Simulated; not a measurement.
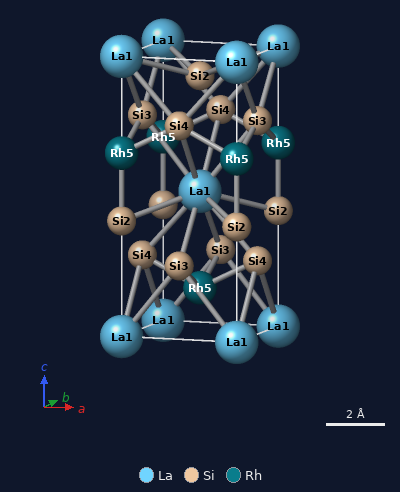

*The input geometry (ball-and-stick view of the cell 2 times as large as that of the calculation, set on its symmetry axes, seen slightly off an axis; atoms are numbered from 1 in the order of the input).*

**Single-point calculation, with input and output: LaRhSi3**

System: LaRhSi3 (5 atoms in the cell).
Method: DFT, r2SCAN, plane waves, PAW, no spin polarisation.

The structure derives from a Materials Project entry. The geometry comes from this level: r2SCAN. Figures and captions count atoms from 1; the log counts them from 0 in places.

The input
```yaml
crystal:
  lattice:
    - [-2.1358722356, 2.1358722356, 4.9375617265]
    - [2.1358722356, -2.1358722356, 4.9375617265]
    - [2.1358722356, 2.1358722356, -4.9375617265]
  atoms:
    - { symbol: La, position: [0.999358782, 0.999358782, 0.0] }
    - { symbol: Si, position: [0.4120462195, 0.4120462195, 0.0] }
    - { symbol: Si, position: [0.2619745917, 0.7619745917, 0.5] }
    - { symbol: Si, position: [0.7619745917, 0.2619745917, 0.5] }
    - { symbol: Rh, position: [0.6546448052, 0.6546448052, 0.0] }
kpoints:
  mp_grid: { grid: [8, 8, 8] }
  band_path:
    path:
      - [0.0, 0.0, 0.0]
      - [0.0, 0.0, 0.5]
      - [0.25, 0.25, 0.25]
      - [0.0, 0.5, 0.0]
      - [0.5, 0.5, -0.5]
      - [0.2967805661, 0.7032194339, -0.2967805661]
      - [-0.2967805661, 0.2967805661, 0.2967805661]
      - [-0.0935611323, 0.0935611323, 0.5]
      - [0.5, 0.5, -0.0935611323]
      - [0.35, 0.35, -0.35]
      - [-0.1483902831, 0.1483902831, 0.1483902831]
    npoints: 1
hamiltonian:
  xc: r2scan
scf:
  occupations: { method: fermi_dirac, width: 0.02 }
  n_extra_bands: 5
output:
  forces: true
  stress: true
  eigenvalues: true
  write_density: true
  write_potential: true
  elf: true
  volumetric_format: npy
```

Hardware: 4 threads of Arm Neoverse V2, 24 GiB of memory available, shared host.

Launch command:
```bash
dft run input.yaml --threads 4 --pin off --max-ram 9216MiB --backend cpu --events-out ev --progress --plain --runs-dir out
```

Output
```
scf.n_extra_bands = 5 over 20 filled bands (N_el = 40.0): the run solves 25 bands
Engine: dft, aarch64-unknown-linux-gnu
Pseudopotentials: kind: paw
Pseudopotential: La, paw, valence charge 11, recommended cutoff 500 eV (meta_gga), La.paw
Pseudopotential: Si, paw, valence charge 4, recommended cutoff 500 eV (meta_gga), Si.paw
Pseudopotential: Rh, paw, valence charge 17, recommended cutoff 500 eV (meta_gga), Rh.paw
Functional definition: r2SCAN
  parameter k0 = 0.174
  parameter k1 = 0.065
  parameter a1 = 4.9479
  exchange = r2scan_x(k0 = k0, k1 = k1, a1 = a1)
  correlation = r2scan_c
Crystal: 5 atoms, lattice volume = 90.100 Å³
Basis set: ecut = 500 eV, 2291 PW (Γ), exchange–correlation on 180×180×180 points (64 copies of the dense FFT grid, shifted against one another)
Bands: 25, of which v1, the nominal top of the filled ones, is band 20 counted from 1 (19 counted from 0)
Symmetry: 8 space group operations
Space group: I4mm (ITA 107), of the structure as read, at distance tolerance 4.5e-5 Å
k-points: 59 of 512 (time reversal used)
Non-local potential: La, projectors of the file, l = 0: 3, l = 1: 2, l = 2: 2, l = 3: 3
Non-local potential: Si, projectors of the file, l = 0: 2, l = 1: 2, l = 2: 2
Non-local potential: Rh, projectors of the file, l = 0: 3, l = 1: 2, l = 2: 2, l = 3: 1
PAW form: soft (Blöchl's): semilocal exchange-correlation on the pseudo side does not see the compensation charge
PAW frozen core: La, regenerated for the run's functional (the file was generated under x = pbe(κ = 0.804, μ = 0.2195149727645171), c = pbe(β = 0.06672455060314922))
PAW frozen core: Si, regenerated for the run's functional (the file was generated under x = pbe(κ = 0.804, μ = 0.2195149727645171), c = pbe(β = 0.06672455060314922))
PAW frozen core: Rh, regenerated for the run's functional (the file was generated under x = pbe(κ = 0.804, μ = 0.2195149727645171), c = pbe(β = 0.06672455060314922))
PAW one-centre angular grid: La, 974 points (default); XC on 160 Gauss nodes
PAW one-centre angular grid: Si, 302 points (default); XC on 160 Gauss nodes
PAW one-centre angular grid: Rh, 590 points (default); XC on 160 Gauss nodes
Initial density: superposition of atomic densities (neutral atoms: chi_scale 0, normalization atom), corrected by the library's trained network
Initial wavefunctions: pseudopotential atomic-orbital guess
Functional: x = r2scan, c = r2scan; τ floored in thin density (d = 2e-4 eV/Å³)
SCF iter   1: F=—  HF=-14601.393368 eV  |F-HF|=—  |Δ(HF+E_count)|=         —  Δρ=9.13e-3  dr2=1.49e-1  dr2_τ=4.05e-2  ethr=1.77e-3  ⟨swp⟩=6.3  Hψ=7205  notcnv=0
preconditioner: auto → Kerker (q_TF=auto, 2.383 Å⁻¹)  [metal: Δε(μ)=0.011 eV  Ē_g=9.086 eV  σ=0.020 eV  W_gap=0.13  n_scr=14 (ndim 8)  ℏωp=21.4 eV  f_vac=0.000  D(μ)=1.64/eV (n_scr^D=10)]
SCF iter   2: F=—  HF=-14601.472900 eV  |F-HF|=—  |Δ(HF+E_count)|=   7.95e-2  Δρ=5.75e-3  dr2=3.07e-2  dr2_τ=4.23e-3  ethr=3.72e-4  ⟨swp⟩=3.6  Hψ=3302  notcnv=0  defer=39
SCF iter   3: F=—  HF=-14601.470891 eV  |F-HF|=—  |Δ(HF+E_count)|=   2.01e-3  Δρ=2.61e-3  dr2=1.18e-2  dr2_τ=2.05e-4  ethr=7.67e-5  ⟨swp⟩=4.3  Hψ=2970  notcnv=0  defer=39
SCF iter   4: F=—  HF=-14601.470032 eV  |F-HF|=—  |Δ(HF+E_count)|=   8.60e-4  Δρ=6.93e-4  dr2=4.73e-4  dr2_τ=2.21e-5  ethr=2.94e-5  ⟨swp⟩=4.2  Hψ=2880  notcnv=0  defer=39
SCF iter   5: F=—  HF=-14601.470144 eV  |F-HF|=—  |Δ(HF+E_count)|=   1.12e-4  Δρ=2.23e-4  dr2=9.68e-5  dr2_τ=2.40e-6  ethr=1.18e-6  ⟨swp⟩=2.5  Hψ=2680  notcnv=0  defer=39
SCF iter   6: F=—  HF=-14601.470091 eV  |F-HF|=—  |Δ(HF+E_count)|=   5.27e-5  Δρ=6.07e-5  dr2=4.80e-6  dr2_τ=1.90e-7  ethr=2.42e-7  ⟨swp⟩=2.0  Hψ=2610  notcnv=0  defer=39
SCF iter   7: F=—  HF=-14601.470092 eV  |F-HF|=—  |Δ(HF+E_count)|=   8.89e-7  Δρ=1.98e-5  dr2=7.26e-7  dr2_τ=1.59e-8  ethr=1.20e-8  ⟨swp⟩=2.2  Hψ=2318  notcnv=0  defer=39
SCF iter   8: F=-14601.470092 eV  HF=-14601.470092 eV  |F-HF|=3.41e-8  |Δ(HF+E_count)|=   2.05e-8  Δρ=5.55e-6  dr2=7.02e-8  dr2_τ=6.36e-10  ethr=2.50e-10  ⟨swp⟩=11.1  Hψ=11011  notcnv=0
the search or the solves at the SCF's close seem to have found levels that the self-consistency loop had missed (the run counts 1). By its estimate they hold under 1e-12 electrons; where the run keeps them, the occupations were computed again with them
SCF 1 converged in 8 iterations: F = -14601.470092 eV  dr2 = 7.02e-8
  greatest PAW one-centre occupation: 1.000 electrons in one spin orbital (limit 2), on the Rh atom at site 4 (counted from 0), in its partial waves of l = 1
```

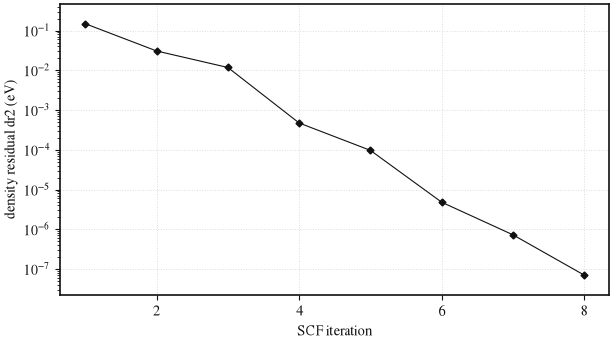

*Convergence of the self-consistent field: density residual dr2 against the SCF iteration.*

The residual falls at every step.

```
NSCF: frozen V_eff on 11 k-points
SCF converged after 8 iterations
Free energy (F): -14601.470092 eV
Harris-Foulkes:  -14601.470092 eV  (|F-HF|=3.41e-8)
Internal energy: -14601.467678 eV  (E = F + TS)
E sigma→0 (E₀):  -14601.468885 eV
Entropy (-TS):   -0.002414 eV (-0.483 meV/atom)
Fermi energy:    12.958294 eV
--- Per-component energies (eV) ---
  E_band       = -208.485986
  E_kinetic    = 892.986925
  E_local      = -3070.784491  (includes V_loc(G=0)·N_el)
  E_nonlocal   = 521.120429
  E_hartree    = 1193.931034
  E_xc         = -507.830776
  E_vxc        = -631.239500  (∫ρ·V_xc dr)
  E_paw        = -10599.857676  (= ΣΔE_a)
  E_vpaw       = -344.692973  (= ΣTr[D̂ρ^β])
  E_aug_tail   = 0.000681  (compensation charges beyond the density's cutoff)
  E_vtau       = 36.262227  (kinetic-family band-sum trace: ∫τ·v_τ [+ j·A + Jᵃ·Aᵃ] dr)
  E_ewald      = -3030.503059
  E_core_change = -0.530746  (= ΣΔE_core)
  E_smearing   = -0.002414  (= −TS)
  E_closure    = 0.000000  (closes the sum)
  Σ components = -14601.470092   (vs F -14601.470092, Δ=0.00e0)
--- Forces (eV/Å), atoms counted from 1 ---
  atom   1  La     0.00000000     0.00000000    -0.00039224
  atom   2  Si    -0.00000000     0.00000000    -0.00165992
  atom   3  Si    -0.00000000     0.00000000    -0.00001438
  atom   4  Si     0.00000000    -0.00000000    -0.00001438
  atom   5  Rh     0.00000000     0.00000000     0.00209983
  max |Σ_I F_I| component: 1.89e-5 eV/Å
--- Stress (GPa, compression-positive) ---
       -0.003175      -0.000000      -0.000000
       -0.000000      -0.003175       0.000000
       -0.000000      -0.000000       0.000849
  P = ⅓ Tr σ = -0.0018 GPa (-0.018 kbar)
--- Band table (eV; the first three rows and the last of 59) ---
  k-point 0: bands = ["-68.0159", "-35.1487", "-35.1487", "-35.1312", "-20.5620", "-4.1141", "-3.8463", "-3.8463", "0.7923", "6.1853", "6.3662", "7.7079", "7.7079", "9.2132", "9.6051", "9.8323", "10.3024", "11.1690", "11.1690", "13.2121", "13.2121", "14.3139", "14.5897", "15.3889", "15.5531"]
  k-point 1: bands = ["-68.0159", "-35.1491", "-35.1490", "-35.1311", "-20.5565", "-4.1021", "-3.9186", "-3.8900", "1.1024", "5.7645", "6.1513", "7.4895", "8.0034", "9.4859", "9.6934", "10.1148", "10.1184", "11.3864", "11.4086", "12.0231", "12.8168", "14.4997", "15.0584", "15.4931", "15.5003"]
  k-point 2: bands = ["-68.0158", "-35.1499", "-35.1499", "-35.1308", "-20.5435", "-4.0963", "-4.0280", "-3.9933", "1.8896", "4.9177", "5.8408", "7.5525", "8.4940", "8.9404", "9.3540", "9.9572", "10.5182", "10.8958", "11.4266", "11.8000", "13.5586", "14.8693", "15.3683", "15.5262", "15.5358"]
  k-point 58: bands = ["-68.0159", "-35.1487", "-35.1487", "-35.1313", "-20.5593", "-4.3024", "-3.8533", "-3.8533", "1.7180", "4.8797", "6.0521", "8.1456", "8.1456", "8.3590", "9.9000", "10.3765", "10.3765", "10.6203", "12.8295", "13.8696", "13.8696", "14.6139", "14.8230", "15.2105", "15.4032"]
```

File bands.tsv
```
# k_distance	band_0	band_1	band_2	band_3	band_4	band_5	band_6	band_7	band_8	band_9	band_10	band_11	band_12	band_13	band_14	band_15	band_16	band_17	band_18	band_19	band_20	band_21	band_22	band_23	band_24
# fermi_ev = 12.958294
# lock_threshold_ev = 1e-6
# [0, 0, 0] at k_distance = 0.000000
# [0, 0, 0.5] at k_distance = 1.040063
# [0.25, 0.25, 0.25] at k_distance = 1.358195
# [0, 0.5, 0] at k_distance = 2.093630
# [0.5, 0.5, -0.5] at k_distance = 2.894925
# [0.2967805661, 0.7032194339, -0.2967805661] at k_distance = 3.492744
# [-0.2967805661, 0.2967805661, 0.2967805661] at k_distance = 4.185987
# [-0.0935611323, 0.0935611323, 0.5] at k_distance = 4.783806
# [0.5, 0.5, -0.0935611323] at k_distance = 5.477048
# [0.35, 0.35, -0.35] at k_distance = 6.343772
# [-0.1483902831, 0.1483902831, 0.1483902831] at k_distance = 6.967409
# levels_relative_to = fermi_ev
# free_energy_ev = -14601.470092
# largest_residual_norms_ev = 3.781e-4 1.491e-3 1.547e-3 1.644e-3 2.230e-3 5.106e-4 4.395e-4 4.729e-4 1.167e-3 9.581e-4 9.235e-4 1.204e-3 1.318e-3 1.098e-3 1.304e-3 1.235e-3 1.060e-3 1.127e-3 1.119e-3 8.288e-4 1.263e-3 1.944e-3 3.183e-3 2.917e-3 1.882e-3
0.000000	-80.974178	-48.106980	-48.106980	-48.089463	-33.520296	-17.072368	-16.804584	-16.804584	-12.165985	-6.772981	-6.592098	-5.250371	-5.250371	-3.745064	-3.353241	-3.125988	-2.655915	-1.789330	-1.789330	0.253768	0.253768	1.355572	1.631368	2.430567	2.594782
1.040063	-80.974041	-48.109404	-48.109390	-48.088773	-33.484252	-17.123473	-17.092991	-16.989102	-9.354309	-8.800103	-8.365389	-5.574716	-4.848752	-3.458400	-3.328337	-3.087218	-2.790620	-2.755724	-2.281384	-1.913136	2.148176	2.334312	2.528356	2.753615	2.756998
1.358195	-80.974040	-48.109396	-48.109396	-48.088773	-33.484251	-17.108321	-17.108321	-16.989476	-9.316916	-8.595342	-8.595342	-6.020557	-4.362576	-3.458393	-2.995167	-2.995167	-2.930552	-2.571271	-2.571271	-1.976576	1.585405	2.410787	2.410787	2.750514	2.750514
2.093630	-80.974111	-48.109575	-48.106852	-48.089134	-33.500642	-17.236032	-17.044297	-16.767918	-10.448734	-9.282099	-6.204671	-4.910173	-4.443280	-4.214729	-3.779426	-3.169810	-2.652170	-2.234944	-1.358576	-0.543750	0.012818	1.685958	1.949603	2.533739	2.687450
2.894925	-80.974175	-48.106987	-48.106987	-48.089556	-33.517623	-17.260662	-16.811608	-16.811608	-11.240257	-8.078595	-6.906223	-4.812734	-4.812734	-4.599250	-3.058330	-2.581778	-2.581778	-2.337976	-0.128746	0.911333	0.911333	1.655647	1.864713	2.252251	2.444935
3.492744	-80.974116	-48.109358	-48.106866	-48.089180	-33.501805	-17.192835	-17.089997	-16.772412	-10.534464	-8.953758	-6.523862	-4.914473	-4.288817	-4.180915	-3.995550	-3.441445	-2.642470	-2.097521	-1.261176	-0.303320	0.620673	1.954432	2.292158	2.345171	2.409850
4.185987	-80.974116	-48.109358	-48.106866	-48.089180	-33.501806	-17.192835	-17.089997	-16.772412	-10.534464	-8.953758	-6.523862	-4.914473	-4.288817	-4.180915	-3.995550	-3.441445	-2.642470	-2.097521	-1.261176	-0.303320	0.620673	1.954432	2.292158	2.345171	2.409850
4.783806	-80.974053	-48.109201	-48.109200	-48.088835	-33.486917	-17.098358	-17.086622	-17.003977	-9.728224	-8.481790	-8.276255	-5.323049	-4.796933	-3.782200	-3.514773	-3.291095	-2.675186	-2.366797	-2.219425	-1.614438	1.902189	2.333458	2.420341	2.647703	2.739893
5.477048	-80.974053	-48.109201	-48.109200	-48.088835	-33.486917	-17.098358	-17.086622	-17.003977	-9.728224	-8.481790	-8.276255	-5.323049	-4.796933	-3.782200	-3.514773	-3.291095	-2.675186	-2.366797	-2.219425	-1.614438	1.902189	2.333458	2.420341	2.647703	2.739893
6.343772	-80.974178	-48.106987	-48.106987	-48.089541	-33.518179	-17.224417	-16.810173	-16.810173	-11.459596	-7.825287	-6.849417	-4.916587	-4.916587	-4.441837	-3.072587	-2.562967	-2.441983	-2.441983	-0.430715	0.961626	0.961626	1.026727	1.760185	2.291805	2.405155
6.967409	-80.974135	-48.108654	-48.106898	-48.089238	-33.507952	-17.099127	-17.029510	-16.780084	-11.348446	-8.344517	-6.323708	-5.063021	-4.898807	-3.480170	-3.462865	-3.112600	-2.195119	-1.849992	-1.475321	-1.179660	-1.021566	1.908745	2.408471	2.519475	2.542372
```

File rho_z.tsv
```
# z_ang	rho[e/angstrom^3]
# format = dft-planar-average/11
# lattice	-2.135872236	2.135872236	4.937561727
# lattice	2.135872236	-2.135872236	4.937561727
# lattice	2.135872236	2.135872236	-4.937561727
# sites	5
# site	57	0.000000000	0.000000000	9.868791346
# site	14	0.000000000	0.000000000	4.069007286
# site	14	2.135872236	0.000000000	2.587031435
# site	14	0.000000000	2.135872236	2.587031435
# site	45	0.000000000	0.000000000	6.464698269
0.000000	8.401508e-1
0.128627	8.325768e-1
0.257254	8.106088e-1
0.385881	7.763054e-1
0.514508	7.324719e-1
0.643135	6.820214e-1
0.771762	6.276451e-1
0.900389	5.718463e-1
1.029016	5.169681e-1
1.157643	4.650189e-1
1.286270	4.175527e-1
1.414897	3.757329e-1
1.543524	3.402603e-1
1.672151	3.110463e-1
1.800778	2.871424e-1
1.929405	2.673071e-1
2.058031	2.507055e-1
2.186658	2.370125e-1
2.315285	2.260287e-1
2.443912	2.174807e-1
2.572539	2.111615e-1
2.701166	2.070061e-1
2.829793	2.049659e-1
2.958420	2.049659e-1
3.087047	2.070061e-1
3.215674	2.111615e-1
3.344301	2.174807e-1
3.472928	2.260287e-1
3.601555	2.370125e-1
3.730182	2.507055e-1
3.858809	2.673071e-1
3.987436	2.871424e-1
4.116063	3.110463e-1
4.244690	3.402603e-1
4.373317	3.757329e-1
4.501944	4.175527e-1
4.630571	4.650189e-1
4.759198	5.169681e-1
4.887825	5.718463e-1
5.016452	6.276451e-1
5.145079	6.820214e-1
5.273706	7.324719e-1
5.402333	7.763054e-1
5.530960	8.106088e-1
5.659587	8.325768e-1
```

File v_z.tsv
```
# z_ang	v_es[eV]	v_tot[eV]
# format = dft-planar-average/11
# xc	r2scan
# density_cutoff_ev	2000
# datasets	La=:simpson_from_first_knot:soft:shift=0	Si=:simpson_from_first_knot:soft:shift=0	Rh=:simpson_from_first_knot:soft:shift=0
# lattice	-2.135872236	2.135872236	4.937561727
# lattice	2.135872236	-2.135872236	4.937561727
# lattice	2.135872236	2.135872236	-4.937561727
# sites	5
# site	57	0.000000000	0.000000000	9.868791346
# site	14	0.000000000	0.000000000	4.069007286
# site	14	2.135872236	0.000000000	2.587031435
# site	14	0.000000000	2.135872236	2.587031435
# site	45	0.000000000	0.000000000	6.464698269
0.000000	-9.116663e-1	-1.435132e1
0.128627	-8.392825e-1	-1.425730e1
0.257254	-6.194664e-1	-1.398096e1
0.385881	-2.464742e-1	-1.352841e1
0.514508	2.833055e-1	-1.289523e1
0.643135	9.656107e-1	-1.208078e1
0.771762	1.785077e0	-1.110632e1
0.900389	2.713763e0	-1.000881e1
1.029016	3.713260e0	-8.822916e0
1.157643	4.730095e0	-7.591336e0
1.286270	5.682697e0	-6.396872e0
1.414897	6.479727e0	-5.346821e0
1.543524	7.055318e0	-4.524699e0
1.672151	7.389147e0	-3.963423e0
1.800778	7.501328e0	-3.651974e0
1.929405	7.438334e0	-3.547738e0
2.058031	7.259995e0	-3.589264e0
2.186658	7.021630e0	-3.722334e0
2.315285	6.765462e0	-3.909595e0
2.443912	6.522670e0	-4.112915e0
2.572539	6.318339e0	-4.283127e0
2.701166	6.171560e0	-4.385945e0
2.829793	6.095040e0	-4.425995e0
2.958420	6.095040e0	-4.425995e0
3.087047	6.171560e0	-4.385945e0
3.215674	6.318339e0	-4.283127e0
3.344301	6.522670e0	-4.112915e0
3.472928	6.765462e0	-3.909595e0
3.601555	7.021630e0	-3.722334e0
3.730182	7.259995e0	-3.589264e0
3.858809	7.438334e0	-3.547738e0
3.987436	7.501328e0	-3.651974e0
4.116063	7.389147e0	-3.963423e0
4.244690	7.055318e0	-4.524699e0
4.373317	6.479727e0	-5.346821e0
4.501944	5.682697e0	-6.396872e0
4.630571	4.730095e0	-7.591336e0
4.759198	3.713260e0	-8.822916e0
4.887825	2.713763e0	-1.000881e1
5.016452	1.785077e0	-1.110632e1
5.145079	9.656107e-1	-1.208078e1
5.273706	2.833055e-1	-1.289523e1
5.402333	-2.464742e-1	-1.352841e1
5.530960	-6.194664e-1	-1.398096e1
5.659587	-8.392825e-1	-1.425730e1
```

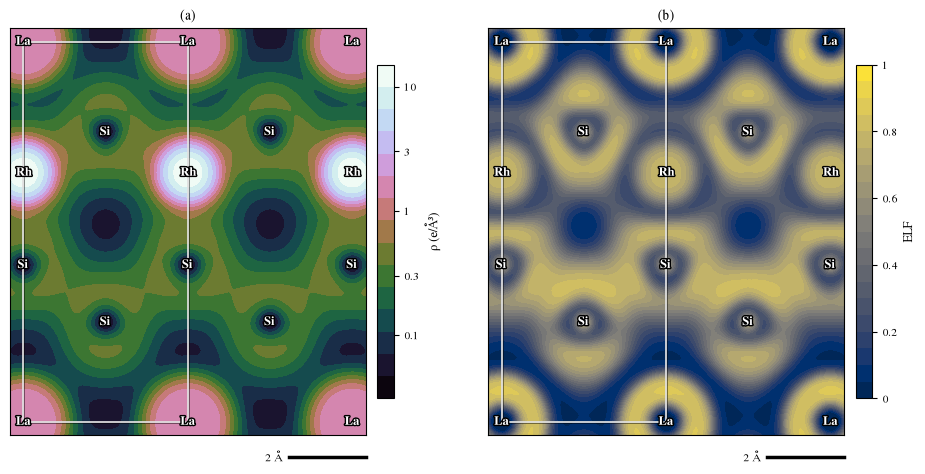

*(a) valence electron density; (b) electron localisation function on the (010) plane of the conventional cell.*

Atoms in the plane: La, Si and Rh. Si–Rh (2.40 Å): ρ is about 0.55 e/Å³ halfway; the ELF is about 0.40 at the midpoint. La–Si (3.36 Å): the density is about 0.12 e/Å³ at the midpoint; the ELF peaks at about 0.65 in the valence shell of Si, 1.0 Å from its nucleus, and drops to about 0.10 between the two atoms. Away from the nuclei the density in this plane falls to 0.06 e/Å³ at its lowest. The strong features right at La and Rh lie inside the PAW spheres (semicore, d or f shells) and say nothing about bonding. In a PAW calculation such maps are meaningful between the atoms, not at the nuclei.

Key numbers

- outcome: converged
- space group (tolerance 0.01 Å): I4mm (107)
- electrons treated: 40
- free energy: −14601.4701 eV
- Fermi energy: 12.958 eV
- band gap: none (metallic)
- pressure: 0.00 GPa
- largest force (length of the vector): 0.002 eV/Å
- wall time: 10 s (CPU time 39 s)
- peak memory: 0.8 GiB
